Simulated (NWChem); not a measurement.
# GeH5 (charge −1): single-point calculation

The run: single-point calculation of GeH5, charge −1, SMILES [H][Ge-]([H])([H])([H])[H]. Method and program: B3LYP/6-31G**, RKS, COSMO-KS solvent carbon tetrachloride (NWChem 7.3.0).

The geometry comes from this level: GFN2-xTB.

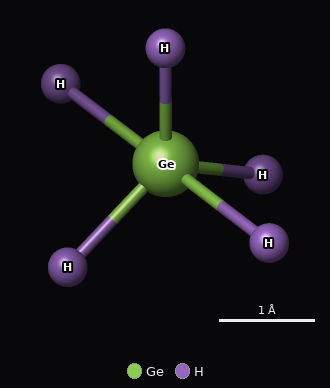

The input geometry (ball-and-stick view, seen at a tilt). Sticks mark near contacts. Bond lengths as drawn: Ge–H 1.51 to 1.78 Å.

## Input file
```
echo
start geh5
title "GeH5 B3LYP"
memory total 2200 mb
charge -1
geometry units angstrom noautoz
 Ge     0.000170    -0.001050     0.006590
 H     -0.023480    -0.005740     1.768690
 H      0.022000     0.009450    -1.774870
 H      1.514900     0.010990     0.015670
 H     -0.767040     1.304120     0.000050
 H     -0.746540    -1.317780    -0.016130
end
basis spherical bse
 * library 6-31G**
end
cosmo
 dielec 2.228
 do_cosmo_ks true
end
dft
 xc b3lyp
 grid fine
 convergence energy 1e-06 damp 20 ncydp 30
 iterations 60
 mulliken
 print low
end
esp
 restrain
 range 0.4
 spacing 0.035
 recalculate
end
task dft
task esp
```

Command:
```bash
nwchem geh5.nw > geh5.out
```

## Output
```
============================== echo of input deck ==============================
echo
start geh5
title "GeH5 B3LYP"
memory total 2200 mb
charge -1
geometry units angstrom noautoz
 Ge     0.000170    -0.001050     0.006590
 H     -0.023480    -0.005740     1.768690
 H      0.022000     0.009450    -1.774870
 H      1.514900     0.010990     0.015670
 H     -0.767040     1.304120     0.000050
 H     -0.746540    -1.317780    -0.016130
end
basis spherical bse
 * library 6-31G**
end
cosmo
 dielec 2.228
 do_cosmo_ks true
end
dft
 xc b3lyp
 grid fine
 convergence energy 1e-06 damp 20 ncydp 30
 iterations 60
 mulliken
 print low
end
esp
 restrain
 range 0.4
 spacing 0.035
 recalculate
end
task dft
task esp
================================================================================

             Northwest Computational Chemistry Package (NWChem) 7.3.0
             --------------------------------------------------------

           Job information
           ---------------

    nwchem branch   = 7.3.0
    use scalapack   = T
    input           = geh5.nw
    prefix          = geh5.
    data base       = ./geh5.db
    status          = startup
    nproc           =        1

           Memory information
           ------------------

    heap     =     72089600 doubles =      550.0 Mbytes
    stack    =     72089597 doubles =      550.0 Mbytes
    global   =    144179200 doubles =     1100.0 Mbytes (distinct from heap & stack)
    total    =    288358397 doubles =     2200.0 Mbytes
    verify   = yes
    hardfail = no

           Directory information
           ---------------------

  0 permanent = .
  0 scratch   = .

                                NWChem Input Module
                                -------------------

                                    GeH5 B3LYP
                                    ----------

 Scaling coordinates for geometry "geometry" by  1.889725989
 (inverse scale =  0.529177249)

 C1  symmetry detected

                             Geometry "geometry" -> ""
                             -------------------------

 Output coordinates in angstroms (scale by  1.889725989 to convert to a.u.)

  No.       Tag          Charge          X              Y              Z
 ---- ---------------- ---------- -------------- -------------- --------------
    1 Ge                  32.0000     0.00002615    -0.00106841    -0.00017167
    2 H                    1.0000     0.00404591    -1.76332792    -0.00189725
    3 H                    1.0000    -0.00549622     1.78053112     0.00751914
    4 H                    1.0000     1.50747484     0.01379635    -0.14853566
    5 H                    1.0000    -0.62474786    -0.00412712     1.37887538
    6 H                    1.0000    -0.88211340     0.00731670    -1.23046815

      Atomic Mass
      -----------

      Ge                73.921900
      H                  1.007825

 Effective nuclear repulsion energy (a.u.)      54.7797184492

            Nuclear Dipole moment (a.u.)
            ----------------------------
        X                 Y               Z
 ---------------- ---------------- ----------------
     0.0000000000    -0.0000000000     0.0000000000

            XYZ format geometry
            -------------------
     6
 geometry
 Ge                    0.00002615    -0.00106841    -0.00017167
 H                     0.00404591    -1.76332792    -0.00189725
 H                    -0.00549622     1.78053112     0.00751914
 H                     1.50747484     0.01379635    -0.14853566
 H                    -0.62474786    -0.00412712     1.37887538
 H                    -0.88211340     0.00731670    -1.23046815

 ==============================================================================
                                internuclear distances
 ------------------------------------------------------------------------------
       center one      |      center two      | atomic units |  angstroms
 ------------------------------------------------------------------------------
    4 H                |   1 Ge               |     2.86257  |     1.51481
    5 H                |   1 Ge               |     2.86100  |     1.51398
    6 H                |   1 Ge               |     2.86084  |     1.51389
 ------------------------------------------------------------------------------
                         number of included internuclear distances:          3
 ==============================================================================

 ==============================================================================
                                 internuclear angles
 ------------------------------------------------------------------------------
        center 1       |       center 2       |       center 3       |  degrees
 ------------------------------------------------------------------------------
    4 H                |   1 Ge               |   5 H                |   119.99
    4 H                |   1 Ge               |   6 H                |   120.01
    5 H                |   1 Ge               |   6 H                |   119.99
 ------------------------------------------------------------------------------
                            number of included internuclear angles:          3
 ==============================================================================

 Summary of "ao basis" -> "" (spherical)
 ------------------------------------------------------------------------------
       Tag                 Description            Shells   Functions and Types
 ---------------- ------------------------------  ------  ---------------------
 *                          6-31G**                   on all atoms

                                 NWChem DFT Module
                                 -----------------

                                    GeH5 B3LYP

                      Basis "ao basis" -> "ao basis" (spherical)
                      -----
  [basis functions not shown]

 Summary of "ao basis" -> "ao basis" (spherical)
 ------------------------------------------------------------------------------
       Tag                 Description            Shells   Functions and Types
 ---------------- ------------------------------  ------  ---------------------
 Ge                         6-31G**                 12       32   5s4p3d
 H                          6-31G**                  3        5   2s1p

 in cosmo_initialize ...

 solvent parameters
 solvname_short: unkn
 solvname_long:  unknown
 dielec:        2.2280

          ---------------
          -cosmo- solvent
          ---------------
 Cosmo: Klamt-Schuurmann, doi: 10.1039/P29930000799
 SES surface, doi: 10.1002/jcc.540151009, ??
 dielectric constant -eps-     =   2.23
 screen = (eps-1)/(eps+1/2)    =   0.45015
 surface charge correction     = scale

  solvent excluded surface
 --------------------------

 ---------- ATOMIC COORDINATES (A.U.) ------------ VDWR(ANG.) --
     1    0.00004941   -0.00201900   -0.00032441     2.223
     2    0.00764566   -3.33220660   -0.00358528     1.300
     3   -0.01038635    3.36471593    0.01420912     1.300
     4    2.84871437    0.02607132   -0.28069169     1.300
     5   -1.18060226   -0.00779912    2.60569664     1.300
     6   -1.66695261    0.01382656   -2.32524764     1.300
 number of -cosmo- surface points =      654
 molecular surface =     80.276 angstrom**2
 molecular volume  =     59.873 angstrom**3
 G(cav/disp)       =      1.261 kcal/mol
 -lineq- algorithm             =   0
 solvent radius (ang.)         =   0.500
 atomic radii =
 --------------
    1 32.000  2.223
    2  1.000  1.300
    3  1.000  1.300
    4  1.000  1.300
    5  1.000  1.300
    6  1.000  1.300
 ...... end of -cosmo- initialization ......

  Caching 1-el integrals
   Time after variat. SCF:      0.3

     ---------------------------------------------
      Total Density - Mulliken Population Analysis
     ---------------------------------------------

    Atom       Charge   Shell Charges
 -----------   ------   -------------------------------------------------------
    1 Ge  32    31.14   2.00  2.00  6.00  1.99  5.93  0.75  1.04  0.34  1.10  5.98  3.55  0.47
    2 H    1     1.53   0.49  1.03  0.00
    3 H    1     1.54   0.49  1.05  0.00
    4 H    1     1.26   0.48  0.78  0.01
    5 H    1     1.26   0.48  0.78  0.01
    6 H    1     1.26   0.48  0.78  0.01
   Time prior to 1st pass:      0.3

           Memory utilization after 1st SCF pass:
           Heap Space remaining (MW):       36.62            36624184
          Stack Space remaining (MW):       72.09            72089124

   convergence    iter        energy       DeltaE   RMS-Dens  Diis-err    time
 ---------------- ----- ----------------- --------- --------- ---------  ------
     COSMO gas phase
 d=20,ls=0.0,diis     1  -2078.8758756934 -2.13D+03  5.49D-02  1.97D+01     1.0
 d=20,ls=0.0,diis     2  -2079.0982048807 -2.22D-01  2.19D-02  6.97D+00     1.5
 d=20,ls=0.0,diis     3  -2079.5986737051 -5.00D-01  3.25D-03  2.72D-01     2.1
 d=20,ls=0.0,diis     4  -2079.6712473772 -7.26D-02  1.25D-03  1.83D-02     2.8
 d=20,ls=0.0,diis     5  -2079.6853131882 -1.41D-02  2.59D-04  9.71D-04     3.5
  Resetting Diis
 d=20,ls=0.0,diis     6  -2079.6880602592 -2.75D-03  6.52D-05  4.02D-05     4.1
 d=20,ls=0.0,diis     7  -2079.6886053154 -5.45D-04  2.01D-05  1.40D-06     4.8
 d=20,ls=0.0,diis     8  -2079.6887141172 -1.09D-04  6.03D-06  7.57D-07     5.4
 d=20,ls=0.0,diis     9  -2079.6887359261 -2.18D-05  2.24D-06  2.42D-08     6.0
 d=20,ls=0.0,diis    10  -2079.6887402849 -4.36D-06  5.06D-07  7.01D-10     6.6
 d=20,ls=0.0,diis    11  -2079.6887411566 -8.72D-07  1.63D-07  4.07D-11     7.2

           Memory utilization after 1st SCF pass:
           Heap Space remaining (MW):       36.62            36621536
          Stack Space remaining (MW):       72.09            72089124

   convergence    iter        energy       DeltaE   RMS-Dens  Diis-err    time
 ---------------- ----- ----------------- --------- --------- ---------  ------
     COSMO solvation phase
 d=20,ls=0.0,diis     1  -2079.7371694374 -4.84D-02  1.95D-03  5.73D-04     8.1
 d=20,ls=0.0,diis     2  -2079.7373222629 -1.53D-04  2.87D-04  7.56D-05     9.0
 d=20,ls=0.0,diis     3  -2079.7373794605 -5.72D-05  1.01D-04  1.38D-05     9.9
 d=20,ls=0.0,diis     4  -2079.7373895773 -1.01D-05  4.88D-05  1.37D-06    10.8
 d=20,ls=0.0,diis     5  -2079.7373917216 -2.14D-06  1.50D-05  7.67D-08    11.8
 d=20,ls=0.0,diis     6  -2079.7373923374 -6.16D-07  4.31D-06  2.40D-09    12.7

         Total DFT energy =    -2079.737392337450
      One electron energy =    -3018.204654650546
           Coulomb energy =      961.147143355256
    Exchange-Corr. energy =      -81.124359788333
 Nuclear repulsion energy =       54.779718449220

             COSMO energy =        3.664760296952

 Numeric. integr. density =       37.999998880281

     Total iterative time =     12.3s

                                   COSMO solvation results
                                   -----------------------

                 gas phase energy =     -2079.688741156576
                 sol phase energy =     -2079.737392337450
 (electrostatic) solvation energy =         0.048651180874 (   30.53 kcal/mol)

     ---------------------------------------------
      Total Density - Mulliken Population Analysis
     ---------------------------------------------

    Atom       Charge   Shell Charges
 -----------   ------   -------------------------------------------------------
    1 Ge  32    32.22   2.00  2.00  6.00  2.00  5.99  1.19  2.08  0.16  0.61  6.86  2.94  0.38
    2 H    1     1.30   0.48  0.82  0.00
    3 H    1     1.31   0.48  0.83  0.00
    4 H    1     1.06   0.51  0.55  0.01
    5 H    1     1.06   0.51  0.55  0.01
    6 H    1     1.06   0.51  0.55  0.01

     -------------------------------------------
      Total Density - Lowdin Population Analysis
     -------------------------------------------

    Atom       Charge   Shell Charges
 -----------   ------   -------------------------------------------------------
    1 Ge  32    32.29   2.00  2.00  5.99  1.98  5.90  0.80  1.86  0.35  1.03  6.66  3.07  0.66
    2 H    1     1.25   0.50  0.74  0.01
    3 H    1     1.26   0.50  0.75  0.01
    4 H    1     1.06   0.49  0.55  0.02
    5 H    1     1.06   0.49  0.55  0.02
    6 H    1     1.06   0.49  0.55  0.02

 Task  times  cpu:       12.6s     wall:       12.6s

                                NWChem Input Module
                                -------------------

                     NWChem Electrostatic Potential Fit Module
                     -----------------------------------------

 Atom parameters

 Number of atoms is                                    6
 Number of basis functions is                         57

 Grid parameters

 Maximum number of grid points is                  12640
 Number of grid points is                          12639
 Grid range                                     0.400000 nm
 Grid spacing                                   0.035000 nm
 Probe radius                                   0.070000 nm
 Atom radius factor                             1.000000

 Restraint parameters

 Hyperbolic restraint to zero charge
    with scaling                 0.001000
         tightness               0.100000
         maximum iterations     25
         tolerance               0.000100

 Atomic radii

    1    0.100000
   32    0.192000
 FASTESP  F
  using M.O. file = ./geh5.movecs

    Atom              Coordinates                           Charge

                                                  ESP         RESP        RESP2
                                                                         constr

    1 Ge    0.000003   -0.000107   -0.000017    0.331335    0.324955    0.324955
    2 H     0.000405   -0.176333   -0.000190   -0.443445   -0.442484   -0.442484
    3 H    -0.000550    0.178053    0.000752   -0.453157   -0.452222   -0.452222
    4 H     0.150747    0.001380   -0.014854   -0.146390   -0.144887   -0.144887
    5 H    -0.062475   -0.000413    0.137888   -0.146953   -0.145457   -0.145457
    6 H    -0.088211    0.000732   -0.123047   -0.141391   -0.139905   -0.139905
                                            ------------------------------------
                                               -1.000000   -1.000000   -1.000000

 Dipole moment                                  0.023028    0.022751    0.022751

 Quadrupole moment Qxx                          8.254145    8.251391    8.251391
                   Qyy                        -16.544720  -16.538920  -16.538920
                   Qzz                          8.290575    8.287529    8.287529

 RMS deviation kJ/mol                           0.110875    0.110877    0.110877

 RRMS %                                         3.412712    3.412781    3.412781

 Task  times  cpu:        2.9s     wall:        2.9s
 Total times  cpu:       15.5s     wall:       15.5s
```

## Results in brief

```tsv
quantity	value
outcome	converged
total energy	−2079.737392 hartree
solvation energy	−0.048651 hartree
hardware	1 thread of Intel Xeon (Granite Rapids), 64 GiB of memory available, shared host
wall time	16 s
peak memory	0.11 GiB
```

## Notes

Settings chosen away from the usual ones: damping set to 20.
